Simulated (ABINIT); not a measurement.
Band-structure run, with input and output: WP2 (part 1 of 3)

The run: band-structure run of WP2 (C2/m, 6 atoms in the cell). Method and program: Kohn-Sham DFT of a periodic cell, TB-mBJ, JTH PAW LDA v2.0, no spin polarisation (ABINIT 10.8.3).

The structure derives from an entry of the Crystallography Open Database.

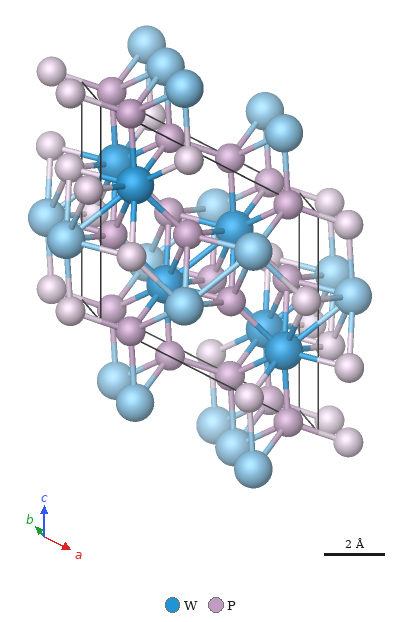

The structure (ball-and-stick view of the cell 2 times as large as that of the calculation, set on its symmetry axes, seen slightly off an axis; neighbours outside the cell are drawn fainter). An atom can appear more than once, as a periodic image.

## Input
```
ndtset 2

pp_dirpath "./"
pseudos "W.LDA_PW-JTH.xml, P.LDA_PW-JTH.xml"

acell 8.5710186121 8.5710186121 14.1086952465
rprim
     0.9370340205    -0.3492380914     0.0000000000
     0.9370340205     0.3492380914     0.0000000000
    -0.4904018891     0.0000000000     0.8714964069
ntypat 2
znucl 74 15
natom 6
typat 1 1 2 2 2 2
xred
     0.1582000000     0.1582000000     0.7065000000
     0.8418000000     0.8418000000     0.2935000000
     0.4012000000     0.4012000000     0.6032000000
     0.5988000000     0.5988000000     0.3968000000
     0.8620000000     0.8620000000     0.9759000000
     0.1380000000     0.1380000000     0.0241000000
chkprim 0
chksymtnons 0
tolsym 1.0e-6

ecut 24.0
pawecutdg 46.0

ixc -208012
usekden 1
pawxcdev 0

occopt 3
tsmear 0.05 eV

nstep 100
diemix 0.3
optforces 0
optstress 0

iomode 3
prtwf 0
prteig 0
prtebands 0
prtden1 1
prtkden1 1
prtvha1 1
prtvclmb1 1
prtpot1 1

kptopt1 1
ngkpt1 5 5 2
nshiftk1 1
shiftk1 0.0 0.0 0.0
nband1 29
tolvrs1 1.0e-7

iscf2 -2
getden2 1
getkden2 1
nband2 35
nbdbuf2 4
tolwfr2 1.0e-11
kptopt2 -2
ndivsm2 6
prteig2 1
kptbounds2
     0.5000000000     0.5000000000    -0.5000000000
     0.0000000000     0.0000000000     0.0000000000
     0.0000000000     0.0000000000     0.5000000000
```

Machine: 4 threads of Arm Neoverse V2, 24 GiB of memory available, shared host.

Launched with:
```bash
mpirun --bind-to none -np 4 abinit run.abi > log 2>&1
```

## The program's output
```
.Version 10.8.3 of ABINIT
 DATASET    1 : space group C2/m (# 12); Bravais mC (1-face-center monocl.)
================================================================================
 Values of the parameters that define the memory need for DATASET  1.
     intxc =       0    ionmov =       0      iscf =       7    lmnmax =      18
     lnmax =       6     mgfft =      64  mpssoang =       3    mqgrid =    3755
     natom =       6  nloc_mem =       2    nspden =       1   nspinor =       1
    nsppol =       1      nsym =       4    n1xccc =       1    ntypat =       2
    occopt =       3   xclevel =       2
       mpw =        3337          nfft =      102400          nkpt =          18
Pmy_natom=         2
 PAW method is used; the additional fine FFT grid is defined by:
   mgfftf=        90    nfftf =    262440
================================================================================
================================================================================

 DATASET    2 : space group C2/m (# 12); Bravais mC (1-face-center monocl.)
================================================================================
 Values of the parameters that define the memory need for DATASET  2.
     intxc =       0    ionmov =       0      iscf =      -2    lmnmax =      18
     lnmax =       6     mgfft =      64  mpssoang =       3    mqgrid =    3755
     natom =       6  nloc_mem =       2    nspden =       1   nspinor =       1
    nsppol =       1      nsym =       4    n1xccc =       1    ntypat =       2
    occopt =       3   xclevel =       2
       mpw =        3345          nfft =      102400          nkpt =          16
Pmy_natom=         2
 PAW method is used; the additional fine FFT grid is defined by:
   mgfftf=        90    nfftf =    262440
================================================================================
================================================================================

--------------------------------------------------------------------------------
------------- Echo of variables that govern the present computation ------------
--------------------------------------------------------------------------------
 -outvars: echo values of preprocessed input variables --------
            acell      8.5710186121E+00  8.5710186121E+00  1.4108695246E+01 Bohr
              amu      1.83850000E+02  3.09737620E+01
          chkprim           0
      chksymtnons           0
           diemix      3.00000000E-01
             ecut      2.40000000E+01 Hartree
           getden1          0
           getden2          1
          getkden1          0
          getkden2          1
             iscf1          7
             iscf2         -2
              ixc     -208012
           jdtset        1    2
           kptopt1          1
           kptopt2         -2
         kptrlatt        5    0    0      0    5    0      0    0    2
          kptrlen1     2.82173905E+01
          kptrlen2     3.00000000E+01
            natom           6
            nband1         29
            nband2         35
           nbdbuf1          0
           nbdbuf2          4
           ndtset           2
           ndivsm1          0
           ndivsm2          6
            ngfft          40      40      64
          ngfftdg          54      54      90
             nkpt1         18
             nkpt2         16
            nstep         100
             nsym           4
           ntypat           2
           occopt           3
        optforces           0
        optstress           0
        pawecutdg      4.60000000E+01 Hartree
         pawxcdev           0
        prtebands           0
           prteig1          0
           prteig2          1
          prtkden           1
           prtpot1          1
           prtpot2          0
         prtvclmb1          1
         prtvclmb2          0
           prtvha1          1
           prtvha2          0
            prtwf           0
            rprim      9.3703402050E-01 -3.4923809140E-01  0.0000000000E+00
                       9.3703402050E-01  3.4923809140E-01  0.0000000000E+00
                      -4.9040188910E-01  0.0000000000E+00  8.7149640690E-01
           shiftk1     0.00000000E+00  0.00000000E+00  0.00000000E+00
           shiftk2     5.00000000E-01  5.00000000E-01  5.00000000E-01
          spgroup          12
           tolsym      1.00000000E-06
           tolvrs1     1.00000000E-07
           tolvrs2     0.00000000E+00
           tolwfr1     0.00000000E+00
           tolwfr2     1.00000000E-11
           tsmear      1.83746611E-03 Hartree
            typat      1  1  2  2  2  2
          usekden           1
           useylm           1
           xangst     -1.2420370652E+00 -1.1967418736E-17  4.5969073678E+00
                       6.0806965581E+00 -2.8158889789E-16  1.9096848018E+00
                       1.2016794072E+00  1.1773166712E-16  3.9247763967E+00
                       3.6369800857E+00 -1.4730294828E-16  2.5818157729E+00
                       3.7538977998E+00 -2.5392073159E-16  6.3497832982E+00
                       1.0847616931E+00  4.7213366987E-18  1.5680887129E-01
            xcart     -2.3471098915E+00 -2.2615143844E-17  8.6868959512E+00
                       1.1490851150E+01 -5.3212589712E-16  3.6087812621E+00
                       2.2708449708E+00  2.2248060720E-16  7.4167524951E+00
                       6.8728962873E+00 -2.7836222978E-16  4.8789247183E+00
                       7.0938387462E+00 -4.7984064040E-16  1.1999351393E+01
                       2.0499025119E+00  8.9220333087E-18  2.9632582084E-01
             xred      1.5820000000E-01  1.5820000000E-01  7.0650000000E-01
                       8.4180000000E-01  8.4180000000E-01  2.9350000000E-01
                       4.0120000000E-01  4.0120000000E-01  6.0320000000E-01
                       5.9880000000E-01  5.9880000000E-01  3.9680000000E-01
                       8.6200000000E-01  8.6200000000E-01  9.7590000000E-01
                       1.3800000000E-01  1.3800000000E-01  2.4100000000E-02
            znucl       74.00000   15.00000

================================================================================

 chkinp: Checking input parameters for consistency, jdtset=   1.

 chkinp: Checking input parameters for consistency, jdtset=   2.

================================================================================
== DATASET  1 ==================================================================

--- !DatasetInfo
iteration_state: {dtset: 1, }
dimensions: {natom: 6, nkpt: 18, mband: 29, nsppol: 1, nspinor: 1, nspden: 1, mpw: 3337, }
cutoff_energies: {ecut:  24.0, pawecutdg:  46.0, }
electrons: {nelect:   4.80000000E+01, charge:   0.00000000E+00, occopt:   3.00000000E+00, tsmear:   1.83746611E-03, }
meta: {optdriver: 0, ionmov: 0, optcell: 0, iscf: 7, paral_kgb: 0, }
...

 Real(R)+Recip(G) space primitive vectors, cartesian coordinates (Bohr,Bohr^-1):
 R(1)=  8.0313360 -2.9933262  0.0000000  G(1)=  0.0622561 -0.1670383  0.0350323
 R(2)=  8.0313360  2.9933262  0.0000000  G(2)=  0.0622561  0.1670383  0.0350323
 R(3)= -6.9189308  0.0000000 12.2956772  G(3)=  0.0000000  0.0000000  0.0813294
 Unit cell volume ucvol=  5.9118620E+02 bohr^3
 Angles (23,13,12)=  1.17356348E+02  1.17356348E+02  4.08814409E+01 degrees

 Coarse grid specifications (used for wave-functions):

 getcut: wavevector=  0.0000  0.0000  0.0000  ngfft=  40  40  64
         ecut(hartree)=     24.000   => boxcut(ratio)=   2.05696

 Fine grid specifications (used for densities):

 getcut: wavevector=  0.0000  0.0000  0.0000  ngfft=  54  54  90
         ecut(hartree)=     46.000   => boxcut(ratio)=   2.06417

--- Pseudopotential description ------------------------------------------------
- pspini: atom type   1  psp file is ./W.LDA_PW-JTH.xml
 Pseudopotential format is: paw10
 basis_size (lnmax)=  6 (lmn_size= 18), orbitals=   0   0   1   1   2   2
 Spheres core radius: rc_sph= 2.41188978
 Shapefunction is BESSEL type: shapef(r,l)=aa(1,l)*jl(q(1,l)*r)+aa(2,l)*jl(q(2,l)*r)
 Radius for shape functions =  2.10354610
 Compensation charge density is not taken into account in XC energy/potential

- pspini: atom type   2  psp file is ./P.LDA_PW-JTH.xml
 Pseudopotential format is: paw10
 basis_size (lnmax)=  4 (lmn_size=  8), orbitals=   0   0   1   1
 Spheres core radius: rc_sph= 1.60765221
 Shapefunction is SIN type: shapef(r)=[sin(pi*r/rshp)/(pi*r/rshp)]**2
 Radius for shape functions =  1.60765221
 Compensation charge density is not taken into account in XC energy/potential

   4.43493472E+03                                ecore*ucvol(ha*bohr**3)
--------------------------------------------------------------------------------

================================================================================

--- !BeginCycle
iteration_state: {dtset: 1, }
solver: {iscf: 7, nstep: 100, nline: 4, wfoptalg: 10, }
tolerances: {tolvrs: 1.00E-07, }
...

     iter   Etot(hartree)      deltaE(h)  residm     vres2
 ETOT  1  -131.85860106116    -1.319E+02 4.640E+00 5.421E+03
 ETOT  2  -135.81061625283    -3.952E+00 2.590E-02 2.404E+03
 ETOT  3  -135.20297476014     6.076E-01 2.288E-02 2.301E+02
 ETOT  4  -135.06863735080     1.343E-01 2.636E-02 8.901E+01
 ETOT  5  -135.07623268192    -7.595E-03 1.397E-03 6.569E+00
 ETOT  6  -135.08893296023    -1.270E-02 1.265E-03 2.709E+00
 ETOT  7  -135.11506997716    -2.614E-02 8.343E-04 1.931E+00
 ETOT  8  -135.10695043218     8.120E-03 5.990E-04 1.426E+00
 ETOT  9  -135.10378823555     3.162E-03 3.787E-04 5.118E-01
 ETOT 10  -135.09783379392     5.954E-03 2.599E-04 9.383E-02
 ETOT 11  -135.09921750807    -1.384E-03 1.711E-04 4.081E-02
 ETOT 12  -135.09862446847     5.930E-04 1.893E-04 1.849E-02
 ETOT 13  -135.09865249476    -2.803E-05 1.192E-04 9.436E-03
 ETOT 14  -135.09869463149    -4.214E-05 2.378E-04 4.440E-03
 ETOT 15  -135.09865332203     4.131E-05 1.420E-04 2.225E-03
 ETOT 16  -135.09869758831    -4.427E-05 2.713E-04 1.094E-03
 ETOT 17  -135.09877176517    -7.418E-05 1.689E-04 5.171E-04
 ETOT 18  -135.09880499765    -3.323E-05 3.250E-04 2.549E-04
 ETOT 19  -135.09880723681    -2.239E-06 3.485E-04 1.267E-04
 ETOT 20  -135.09878023700     2.700E-05 5.967E-04 6.209E-05
 ETOT 21  -135.09877197714     8.260E-06 5.332E-04 3.026E-05
 ETOT 22  -135.09876900100     2.976E-06 7.666E-04 1.485E-05
 ETOT 23  -135.09877357626    -4.575E-06 5.469E-04 7.285E-06
 ETOT 24  -135.09877465321    -1.077E-06 6.599E-04 3.528E-06
 ETOT 25  -135.09877617530    -1.522E-06 3.882E-04 1.752E-06
 ETOT 26  -135.09877704561    -8.703E-07 4.145E-04 8.455E-07
 ETOT 27  -135.09877688247     1.631E-07 2.154E-04 4.128E-07
 ETOT 28  -135.09877741744    -5.350E-07 2.154E-04 2.019E-07
 ETOT 29  -135.09877788932    -4.719E-07 1.046E-04 1.005E-07
 ETOT 30  -135.09877786240     2.692E-08 1.017E-04 5.031E-08

 At SCF step   30       vres2   =  5.03E-08 < tolvrs=  1.00E-07 =>converged.

Result for kinetic energy density :

--------------------------------------------------------------------------------
 Total kinetic energy density [Ha/Bohr^3]
)     Maximum=    2.3879E-01  at reduced coord.    0.8519    0.8704    0.9778
)     Minimum=    5.8296E-03  at reduced coord.    0.5185    0.5185    0.1000
   Integrated=    2.4448E+01
--------------------------------------------------------------------------------

--- !ResultsGS
iteration_state: {dtset: 1, }
comment   : Summary of ground state results
lattice_vectors:
- [  8.0313360,  -2.9933262,   0.0000000, ]
- [  8.0313360,   2.9933262,   0.0000000, ]
- [ -6.9189308,   0.0000000,  12.2956772, ]
lattice_lengths: [   8.57102,    8.57102,   14.10870, ]
lattice_angles: [117.356, 117.356,  40.881, ] # degrees, (23, 13, 12)
lattice_volume:   5.9118620E+02
convergence: {deltae:  2.692E-08, res2:  5.031E-08, residm:  1.017E-04, diffor:  0.000E+00, }
etotal    :  -1.35098778E+02
entropy   :   0.00000000E+00
fermie    :   4.09571173E-01
cartesian_stress_tensor: null
pressure_GPa: null
xred      :
- [  1.5820E-01,   1.5820E-01,   7.0650E-01,  W]
- [  8.4180E-01,   8.4180E-01,   2.9350E-01,  W]
- [  4.0120E-01,   4.0120E-01,   6.0320E-01,  P]
- [  5.9880E-01,   5.9880E-01,   3.9680E-01,  P]
- [  8.6200E-01,   8.6200E-01,   9.7590E-01,  P]
- [  1.3800E-01,   1.3800E-01,   2.4100E-02,  P]
cartesian_forces: null
force_length_stats: {min: null, max: null, mean: null, }
...

 Integrated electronic density in atomic spheres:
 ------------------------------------------------
 Atom  Sphere_radius  Integrated_density
    1        2.41189         11.84123835
    2        2.41189         11.84123835
    3        1.60765          1.53761855
    4        1.60765          1.53761855
    5        1.60765          1.55013236
    6        1.60765          1.55013236

================================================================================

 ----iterations are completed or convergence reached----
```

The TB-mBJ band structure behind this (6 atoms in its input) took 4.8 min of wall time on 4 MPI ranks of Arm Neoverse V2. The machine was shared, so the time is rough.
